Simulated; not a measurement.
# BH₇NSi₂ radical: one molecule under many settings

Aim: run BH₇NSi₂ radical under a spread of inputs, and see what each costs and gives.

Method: the settings change from run to run; program: unnamed code, Gaussian basis.

## Step 1: The relaxed structure

The geometry comes from an earlier relaxation with PBE0-D4 in a triple-zeta def2 set; it is a stationary point, not always the lowest conformer.

SMILES `BN([SiH2])[SiH3]`, 11 atoms, charge 0, spin multiplicity 2.

Atoms are counted from 1 here; the program's logs count them from 0.

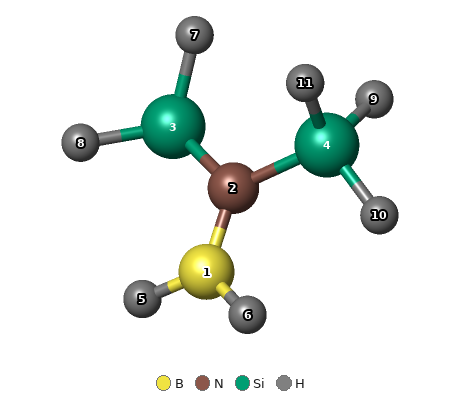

The structure; boron yellow, nitrogen brown, silicon teal, hydrogen grey; atoms are numbered from 1 in the order of the file.

## Step 2: PBE-QIDH/ANO-RCC-VTZP

Set apart from the defaults: charge +1, multiplicity 1.

Input file in.yaml:

```yaml
crystal:
  periodic: [false, false, false]
  atoms:
    - {symbol: B, position_ang: [-0.028191, 1.551108, 0.489800]}
    - {symbol: N, position_ang: [-0.172723, 0.222919, 0.031478]}
    - {symbol: Si, position_ang: [-1.324001, -0.121980, -1.245639]}
    - {symbol: Si, position_ang: [0.757490, -1.092371, 0.732580]}
    - {symbol: H, position_ang: [-0.686323, 2.420585, -0.011274]}
    - {symbol: H, position_ang: [0.746128, 1.800058, 1.369802]}
    - {symbol: H, position_ang: [-0.932219, -1.417380, -1.874303]}
    - {symbol: H, position_ang: [-1.320119, 0.981763, -2.243039]}
    - {symbol: H, position_ang: [-0.143509, -2.256808, 0.934713]}
    - {symbol: H, position_ang: [1.321095, -0.646970, 2.027313]}
    - {symbol: H, position_ang: [1.847874, -1.497725, -0.190932]}
basis:
  gaussian: {orbitals: ANO-RCC-VTZP}
total_charge: 1
hamiltonian: {xc: {name: PBE-QIDH}}
output: {forces: true}
```

Started as:

```sh
$ dft run in.yaml --threads 4 --pin off --events-out ev --progress --plain --max-ram 10444MiB
```

Log (excerpt; [...] marks lines left out):

```text
Functional definition: PBE-QIDH
  name "PBE-QIDH"
  cite "Brémond, Sancho-García, Pérez-Jiménez & Adamo, J. Chem. Phys. 141, 031101 (2014) doi:10.1063/1.4890314"
  cite "Perdew, Burke & Ernzerhof, Phys. Rev. Lett. 77, 3865 (1996) doi:10.1103/PhysRevLett.77.3865"
[...]
1309 factors; integrals over basis functions are off by at most 1.1e-3 eV
[...]
mean field -18043.07856775 eV, -663.0709073269 hartree, gradient 4.0e-6 eV, S^2 0.000000; 0 other end points of the search recorded, 0 dependent functions left out
12 core orbitals not correlated: weight in the atoms' cores, before any rotation towards them, 1.000 or more for the frozen orbitals, at most 0.000 for the correlated occupied ones
reference -18043.07858194 eV, -663.0709078483 hartree; 11, 11 occupied and 203, 203 virtual orbitals, 1309 factors
second order -16.72354956 eV of doubles, -0.00000000 eV of singles
[...]
Total energy: -18048.65309846 eV, -663.2757675519 hartree
Relativity: scalar
Atom 0 at    -0.028191     1.551108     0.489800 Å, force     0.061198     1.927214     0.553760 eV/Å
Atom 1 at    -0.172723     0.222919     0.031478 Å, force    -2.721716    -1.250571    -2.017916 eV/Å
Atom 2 at    -1.324001    -0.121980    -1.245639 Å, force     4.341892     0.704687     0.025985 eV/Å
Atom 3 at     0.757490    -1.092371     0.732580 Å, force     1.119174    -1.534901     1.094252 eV/Å
Atom 4 at    -0.686323     2.420585    -0.011274 Å, force     0.049394    -0.260060     0.096582 eV/Å
Atom 5 at     0.746128     1.800058     1.369802 Å, force    -0.130428    -0.166015    -0.362617 eV/Å
Atom 6 at    -0.932219    -1.417380    -1.874303 Å, force    -1.057925    -0.139835     0.526035 eV/Å
Atom 7 at    -1.320119     0.981763    -2.243039 Å, force    -1.101150     0.070475     0.551880 eV/Å
Atom 8 at    -0.143509    -2.256808     0.934713 Å, force    -0.052170     0.290864    -0.169523 eV/Å
Atom 9 at     1.321095    -0.646970     2.027313 Å, force    -0.219097     0.087671    -0.279254 eV/Å
Atom 10 at     1.847874    -1.497725    -0.190932 Å, force    -0.289171     0.270470    -0.019182 eV/Å
Dipole moment:    -0.811634    -0.017141    -0.646989 e Å
```

Wall time 24 s (4 threads of Arm Neoverse V1, shared host); peak memory 0.85 GiB.

Largest force 4.399 eV/Å.

## Step 3: RPA/pcseg-2

This run has charge +1, multiplicity 1, finite nuclei, correlated electrons set to outside_noble_gas.

in.yaml: that of step 2 with these lines changed.

```diff
@@ -15,5 +15,5 @@
 basis:
-  gaussian: {orbitals: ANO-RCC-VTZP}
+  gaussian: {orbitals: pcseg-2, nuclear_model: gaussian}
 total_charge: 1
-hamiltonian: {xc: {name: PBE-QIDH}}
-output: {forces: true}
+hamiltonian: {xc: {name: PBE0}}
+correlation: {method: rpa, electrons: outside_noble_gas}
```

Same command.

Log (excerpt; [...] marks lines left out):

```text
Functional definition: PBE0
  name "PBE0"
  cite "Adamo & Barone, J. Chem. Phys. 110, 6158 (1999) doi:10.1063/1.478522"
  cite "Perdew, Burke & Ernzerhof, Phys. Rev. Lett. 77, 3865 (1996) doi:10.1103/PhysRevLett.77.3865"
  parent pbe
[...]
1335 factors; integrals over basis functions are off by at most 1.1e-3 eV
[...]
mean field -18019.53241913 eV, -662.2056023254 hartree, gradient 2.7e-6 eV, S^2 0.000000; 0 other end points of the search recorded, 0 dependent functions left out
12 core orbitals not correlated: weight in the atoms' cores, before any rotation towards them, 1.000 or more for the frozen orbitals, at most 0.000 for the correlated occupied ones
reference -17982.12837576 eV, -660.8310290847 hartree; 11, 11 occupied and 203, 203 virtual orbitals, 1335 factors
Total energy: -18006.08105887 eV, -661.7112739533 hartree
```

It took 4.3 s on 4 threads of Arm Neoverse V1, shared host; peak memory 0.53 GiB.

## Step 4: wPBEh/6-31G

Options: charge +1, multiplicity 1, coordinates scaled by 1.12.

Input file in.yaml:

```yaml
crystal:
  periodic: [false, false, false]
  atoms:
    - {symbol: B, position_ang: [-0.031573, 1.737241, 0.548576]}
    - {symbol: N, position_ang: [-0.193450, 0.249669, 0.035255]}
    - {symbol: Si, position_ang: [-1.482881, -0.136617, -1.395116]}
    - {symbol: Si, position_ang: [0.848389, -1.223456, 0.820490]}
    - {symbol: H, position_ang: [-0.768681, 2.711055, -0.012627]}
    - {symbol: H, position_ang: [0.835663, 2.016065, 1.534178]}
    - {symbol: H, position_ang: [-1.044086, -1.587466, -2.099220]}
    - {symbol: H, position_ang: [-1.478534, 1.099575, -2.512204]}
    - {symbol: H, position_ang: [-0.160730, -2.527625, 1.046879]}
    - {symbol: H, position_ang: [1.479627, -0.724606, 2.270591]}
    - {symbol: H, position_ang: [2.069619, -1.677453, -0.213843]}
basis:
  gaussian: {orbitals: 6-31G}
total_charge: 1
hamiltonian: {xc: {name: wPBEh}}
output: {forces: true}
```

The command is unchanged.

Log (excerpt; [...] marks lines left out):

```text
Functional definition: wPBEh
  name "wPBEh"
  cite "Heyd, Scuseria & Ernzerhof, J. Chem. Phys. 118, 8207 (2003) doi:10.1063/1.1564060"
  cite "Krukau, Vydrov, Izmaylov & Scuseria, J. Chem. Phys. 125, 224106 (2006) doi:10.1063/1.2404663"
  cite "Heyd & Scuseria, J. Chem. Phys. 120, 7274 (2004) doi:10.1063/1.1668634"
  cite "Ernzerhof & Perdew, J. Chem. Phys. 109, 3313 (1998) doi:10.1063/1.476928"
  cite "Perdew, Burke & Ernzerhof, Phys. Rev. Lett. 77, 3865 (1996) doi:10.1103/PhysRevLett.77.3865"
  parent pbe
[...]
762 factors; integrals over basis functions are off by at most 2.7e-4 eV
132 factors; integrals over basis functions are off by at most 4.7e-7 eV
[...]
mean field -18013.34436598 eV, -661.9781955664 hartree, gradient 4.0e-5 eV, S^2 0.000000; 0 other end points of the search recorded, 0 dependent functions left out
[...]
Atom 1 at    -0.193450     0.249669     0.035255 Å, force    -1.610921     0.626166    -1.134460 eV/Å
Atom 2 at    -1.482881    -0.136617    -1.395116 Å, force     4.681978     0.657837    -0.196259 eV/Å
Atom 3 at     0.848389    -1.223456     0.820490 Å, force     0.546254    -0.994886     0.782096 eV/Å
Atom 4 at    -0.768681     2.711055    -0.012627 Å, force     1.328542    -2.041546     1.042397 eV/Å
Atom 5 at     0.835663     2.016065     1.534178 Å, force    -1.596572    -0.769306    -2.062720 eV/Å
Atom 6 at    -1.044086    -1.587466    -2.099220 Å, force    -1.073675     1.476839     1.139955 eV/Å
Atom 7 at    -1.478534     1.099575    -2.512204 Å, force    -0.654388    -1.241416     1.619745 eV/Å
Atom 8 at    -0.160730    -2.527625     1.046879 Å, force     1.106315     1.740491    -0.382062 eV/Å
Atom 9 at     1.479627    -0.724606     2.270591 Å, force    -0.930542    -0.443911    -1.917310 eV/Å
Atom 10 at     2.069619    -1.677453    -0.213843 Å, force    -1.619258     0.776523     1.109729 eV/Å
Dipole moment:    -0.644820    -0.027923    -0.595273 e Å
```

It took 1.1 s on 4 threads of Arm Neoverse V1, shared host.

Largest force 4.732 eV/Å.

## Step 5: B2GP-PLYP/def2-TZVP

Set apart from the defaults: the search for lower states set to light.

Input file in.yaml:

```yaml
crystal:
  periodic: [false, false, false]
  atoms:
    - {symbol: B, position_ang: [-0.028191, 1.551108, 0.489800]}
    - {symbol: N, position_ang: [-0.172723, 0.222919, 0.031478]}
    - {symbol: Si, position_ang: [-1.324001, -0.121980, -1.245639]}
    - {symbol: Si, position_ang: [0.757490, -1.092371, 0.732580]}
    - {symbol: H, position_ang: [-0.686323, 2.420585, -0.011274]}
    - {symbol: H, position_ang: [0.746128, 1.800058, 1.369802]}
    - {symbol: H, position_ang: [-0.932219, -1.417380, -1.874303]}
    - {symbol: H, position_ang: [-1.320119, 0.981763, -2.243039]}
    - {symbol: H, position_ang: [-0.143509, -2.256808, 0.934713]}
    - {symbol: H, position_ang: [1.321095, -0.646970, 2.027313]}
    - {symbol: H, position_ang: [1.847874, -1.497725, -0.190932]}
basis:
  gaussian: {orbitals: def2-TZVP}
magnetization: {spin_polarized: true, initial_magnetization: 1}
hamiltonian: {xc: {name: B2GP-PLYP}}
scf: {lower_state_search: light}
output: {forces: true}
```

The command is unchanged.

Log (excerpt; [...] marks lines left out):

```text
Functional definition: B2GP-PLYP
  name "B2GP-PLYP"
  cite "Karton, Tarnopolsky, Lamère, Schatz & Martin, J. Phys. Chem. A 112, 12868 (2008) doi:10.1021/jp801805p"
  cite "Becke, Phys. Rev. A 38, 3098 (1988) doi:10.1103/PhysRevA.38.3098"
  cite "Lee, Yang & Parr, Phys. Rev. B 37, 785 (1988) doi:10.1103/PhysRevB.37.785"
[...]
1175 factors; integrals over basis functions are off by at most 9.7e-4 eV
[...]
mean field -18019.65201905 eV, -662.2099975413 hartree, gradient 4.4e-6 eV, S^2 0.752962; 0 other end points of the search recorded, 0 dependent functions left out
12 core orbitals not correlated: weight in the atoms' cores, before any rotation towards them, 1.000 or more for the frozen orbitals, at most 0.000 for the correlated occupied ones
reference -18019.65216025 eV, -662.2100027304 hartree; 12, 11 occupied and 154, 155 virtual orbitals, 1175 factors
[...]
Atom 1 at    -0.172723     0.222919     0.031478 Å, force     0.012810    -0.117466    -0.015186 eV/Å
Atom 2 at    -1.324001    -0.121980    -1.245639 Å, force    -0.032861    -0.009897    -0.248656 eV/Å
Atom 3 at     0.757490    -1.092371     0.732580 Å, force     0.128013    -0.157791     0.112274 eV/Å
Atom 4 at    -0.686323     2.420585    -0.011274 Å, force     0.090773    -0.099482     0.074367 eV/Å
Atom 5 at     0.746128     1.800058     1.369802 Å, force    -0.104017    -0.014609    -0.114119 eV/Å
Atom 6 at    -0.932219    -1.417380    -1.874303 Å, force    -0.042735     0.151407     0.064089 eV/Å
Atom 7 at    -1.320119     0.981763    -2.243039 Å, force    -0.001066    -0.134298     0.103464 eV/Å
Atom 8 at    -0.143509    -2.256808     0.934713 Å, force     0.111403     0.137563    -0.022065 eV/Å
Atom 9 at     1.321095    -0.646970     2.027313 Å, force    -0.063357    -0.064388    -0.157244 eV/Å
Atom 10 at     1.847874    -1.497725    -0.190932 Å, force    -0.125170     0.044167     0.113237 eV/Å
Dipole moment:     0.009239    -0.143640    -0.026222 e Å
```

Wall time 13 s (4 threads of Arm Neoverse V1, shared host); peak memory 0.91 GiB.

Largest force 0.281 eV/Å, dipole 0.70 D, ⟨S²⟩ 0.753.

## Step 6: HF/x2c-TZVPPall

This run has restricted open-shell orbitals, coordinates scaled by 1.05.

Input file in.yaml:

```yaml
crystal:
  periodic: [false, false, false]
  atoms:
    - {symbol: B, position_ang: [-0.029600, 1.628664, 0.514290]}
    - {symbol: N, position_ang: [-0.181359, 0.234064, 0.033052]}
    - {symbol: Si, position_ang: [-1.390201, -0.128078, -1.307921]}
    - {symbol: Si, position_ang: [0.795365, -1.146990, 0.769209]}
    - {symbol: H, position_ang: [-0.720639, 2.541614, -0.011838]}
    - {symbol: H, position_ang: [0.783434, 1.890061, 1.438292]}
    - {symbol: H, position_ang: [-0.978830, -1.488249, -1.968018]}
    - {symbol: H, position_ang: [-1.386125, 1.030852, -2.355191]}
    - {symbol: H, position_ang: [-0.150685, -2.369649, 0.981449]}
    - {symbol: H, position_ang: [1.387150, -0.679318, 2.128679]}
    - {symbol: H, position_ang: [1.940267, -1.572612, -0.200478]}
basis:
  gaussian: {orbitals: x2c-TZVPPall}
magnetization: {spin_polarized: false, initial_magnetization: 1}
hamiltonian: {xc: {name: HF}}
output: {forces: true}
```

The command is unchanged.

Log (excerpt; [...] marks lines left out):

```text
Functional definition: HF
  name "HF"
  cite "Fock, Z. Phys. 61, 126 (1930) doi:10.1007/BF01340294"
  parent pbe
[...]
1519 factors; their error is unknown
[...]
mean field -18023.96286956 eV, -662.3684183757 hartree, gradient 1.2e-5 eV, S^2 0.750000; 0 other end points of the search recorded, 0 dependent functions left out
[...]
reference -18023.96286956 eV, -662.3684183757 hartree; 24, 23 occupied and 220, 221 virtual orbitals, 1519 factors
Total energy: -18023.96286956 eV, -662.3684183757 hartree
Relativity: scalar
Atom 0 at    -0.029600     1.628664     0.514290 Å, force    -0.118990    -1.152634    -0.390247 eV/Å
Atom 1 at    -0.181359     0.234064     0.033052 Å, force     0.068304     0.283765     0.144635 eV/Å
Atom 2 at    -1.390201    -0.128078    -1.307921 Å, force     1.682634     0.293326     0.112064 eV/Å
Atom 3 at     0.795365    -1.146990     0.769209 Å, force    -0.459454     0.647820    -0.331229 eV/Å
Atom 4 at    -0.720639     2.541614    -0.011838 Å, force     0.816826    -1.056310     0.629852 eV/Å
Atom 5 at     0.783434     1.890061     1.438292 Å, force    -0.965710    -0.284857    -1.088897 eV/Å
Atom 6 at    -0.978830    -1.488249    -1.968018 Å, force    -0.332489     1.248415     0.571150 eV/Å
Atom 7 at    -1.386125     1.030852    -2.355191 Å, force     0.043465    -1.076959     0.924520 eV/Å
Atom 8 at    -0.150685    -2.369649     0.981449 Å, force     0.886253     1.149291    -0.194595 eV/Å
Atom 9 at     1.387150    -0.679318     2.128679 Å, force    -0.558688    -0.449608    -1.297745 eV/Å
Atom 10 at     1.940267    -1.572612    -0.200478 Å, force    -1.062149     0.397750     0.920494 eV/Å
Dipole moment:    -0.020085    -0.118189    -0.014296 e Å
```

Run time: 3.7 s. Hardware: 4 threads of Arm Neoverse V1, shared host; peak memory 0.78 GiB.

Largest force 1.712 eV/Å, dipole 0.58 D.

## Step 7: wB97X-V/cc-pVDZ

Options: atoms shaken by 0.08 Å, the search for lower states set to light.

Input file in.yaml:

```yaml
crystal:
  periodic: [false, false, false]
  atoms:
    - {symbol: B, position_ang: [0.055736, 1.599674, 0.543951]}
    - {symbol: N, position_ang: [-0.082647, 0.237594, -0.033573]}
    - {symbol: Si, position_ang: [-1.390206, -0.204235, -1.179082]}
    - {symbol: Si, position_ang: [0.686140, -1.084686, 0.596848]}
    - {symbol: H, position_ang: [-0.912568, 2.531204, -0.018078]}
    - {symbol: H, position_ang: [0.748833, 1.862815, 1.263199]}
    - {symbol: H, position_ang: [-0.926421, -1.392669, -1.866412]}
    - {symbol: H, position_ang: [-1.267558, 1.094728, -2.201534]}
    - {symbol: H, position_ang: [-0.082831, -2.231187, 0.801305]}
    - {symbol: H, position_ang: [1.355876, -0.628886, 1.902092]}
    - {symbol: H, position_ang: [1.854425, -1.436830, -0.199516]}
basis:
  gaussian: {orbitals: cc-pVDZ}
magnetization: {spin_polarized: true, initial_magnetization: 1}
hamiltonian: {xc: {name: wB97X-V}}
scf: {lower_state_search: light}
output: {forces: true}
```

Launched as before.

Log (excerpt; [...] marks lines left out):

```text
Functional definition: wB97X-V
  name "wB97X-V"
  cite "Mardirossian & Head-Gordon, Phys. Chem. Chem. Phys. 16, 9904 (2014) doi:10.1039/C3CP54374A"
  cite "Becke, J. Chem. Phys. 107, 8554 (1997) doi:10.1063/1.475007"
  cite "Vydrov & Van Voorhis, J. Chem. Phys. 133, 244103 (2010) doi:10.1063/1.3521275"
[...]
      + integral(e_c_pw_opposite_spin*poly(b97_u_opposite, cos0, cos1)) + vv10(b, c)
935 factors; integrals over basis functions are off by at most 9.0e-4 eV
342 factors; integrals over basis functions are off by at most 1.0e-5 eV
[...]
mean field -18030.31159284 eV, -662.6017296526 hartree, gradient 3.3e-5 eV, S^2 0.751889; 0 other end points of the search recorded, 0 dependent functions left out
[...]
reference -18030.31159115 eV, -662.6017295908 hartree; 24, 23 occupied and 75, 76 virtual orbitals, 935 factors
Total energy: -18030.31159115 eV, -662.6017295908 hartree
[...]
Atom 1 at    -0.082647     0.237594    -0.033573 Å, force    -2.116549     3.776876    -0.231772 eV/Å
Atom 2 at    -1.390206    -0.204235    -1.179082 Å, force     0.255691     3.429676    -1.149077 eV/Å
Atom 3 at     0.686140    -1.084686     0.596848 Å, force     4.184958    -0.455332     2.599410 eV/Å
Atom 4 at    -0.912568     2.531204    -0.018078 Å, force     2.258372    -1.868630     1.345005 eV/Å
Atom 5 at     0.748833     1.862815     1.263199 Å, force     4.341628     1.542984     4.480129 eV/Å
Atom 6 at    -0.926421    -1.392669    -1.866412 Å, force     0.249537    -1.024696    -0.411144 eV/Å
Atom 7 at    -1.267558     1.094728    -2.201534 Å, force    -0.613858    -1.628996     0.998766 eV/Å
Atom 8 at    -0.082831    -2.231187     0.801305 Å, force    -1.515923    -1.658880     0.246128 eV/Å
Atom 9 at     1.355876    -0.628886     1.902092 Å, force    -0.464684    -0.344571    -0.250025 eV/Å
Atom 10 at     1.854425    -1.436830    -0.199516 Å, force     0.511038    -0.425677    -0.733157 eV/Å
Dipole moment:    -0.133883    -0.199990    -0.016432 e Å
```

It took 8 s on 4 threads of Arm Neoverse V1, shared host.

Largest force 9.980 eV/Å, dipole 1.16 D, ⟨S²⟩ 0.752.

## Step 8: r2SCANh/def2-TZVP

This run has multiplicity 4, atoms shaken by 0.03 Å, D3(BJ) dispersion.

Input file in.yaml:

```yaml
crystal:
  periodic: [false, false, false]
  atoms:
    - {symbol: B, position_ang: [-0.036334, 1.528523, 0.499347]}
    - {symbol: N, position_ang: [-0.187015, 0.257181, 0.031304]}
    - {symbol: Si, position_ang: [-1.340911, -0.110164, -1.237681]}
    - {symbol: Si, position_ang: [0.751203, -1.105880, 0.713184]}
    - {symbol: H, position_ang: [-0.664196, 2.403635, -0.059376]}
    - {symbol: H, position_ang: [0.737553, 1.799562, 1.411951]}
    - {symbol: H, position_ang: [-0.892602, -1.453257, -1.902292]}
    - {symbol: H, position_ang: [-1.244158, 1.020443, -2.223983]}
    - {symbol: H, position_ang: [-0.108817, -2.230585, 0.912957]}
    - {symbol: H, position_ang: [1.324013, -0.603559, 1.993395]}
    - {symbol: H, position_ang: [1.866379, -1.491066, -0.177291]}
basis:
  gaussian: {orbitals: def2-TZVP}
magnetization: {spin_polarized: true, initial_magnetization: 3}
hamiltonian: {xc: {name: r2SCANh}, dispersion: d3bj}
```

Launched as before.

Log (excerpt; [...] marks lines left out):

```text
Warning: the engine holds no damping parameters fitted to this dispersion correction and functional, so the run takes those fitted to r2scanh beside the three-body term, which d3bj leaves out (hamiltonian.dispersion, under Limitations)
Functional definition: r2SCANh
  name "r2SCANh"
  cite "Bursch, Neugebauer, Ehlert & Grimme, J. Chem. Phys. 156, 134105 (2022) doi:10.1063/5.0086040"
  cite "Furness, Kaplan, Ning, Perdew & Sun, J. Phys. Chem. Lett. 11, 8208 (2020) doi:10.1021/acs.jpclett.0c02405"
  cite "Furness, Kaplan, Ning, Perdew & Sun, J. Phys. Chem. Lett. 11, 9248 (2020) doi:10.1021/acs.jpclett.0c03077"
  parent r2scan
[...]
1136 factors; their error is unknown
[...]
mean field -18028.27700766 eV, -662.5269600264 hartree, gradient 2.5e-5 eV, S^2 3.760720; 3 other end points of the search recorded, 0 dependent functions left out
reference -18028.27702576 eV, -662.5269606915 hartree; 25, 22 occupied and 153, 156 virtual orbitals, 1136 factors
Total energy: -18028.35832130 eV, -662.5299482476 hartree
```

Run time: 11 s. Hardware: 4 threads of Arm Neoverse V1, shared host; peak memory 0.59 GiB.

⟨S²⟩ 3.761.

(Continued in part 2 of 2.)
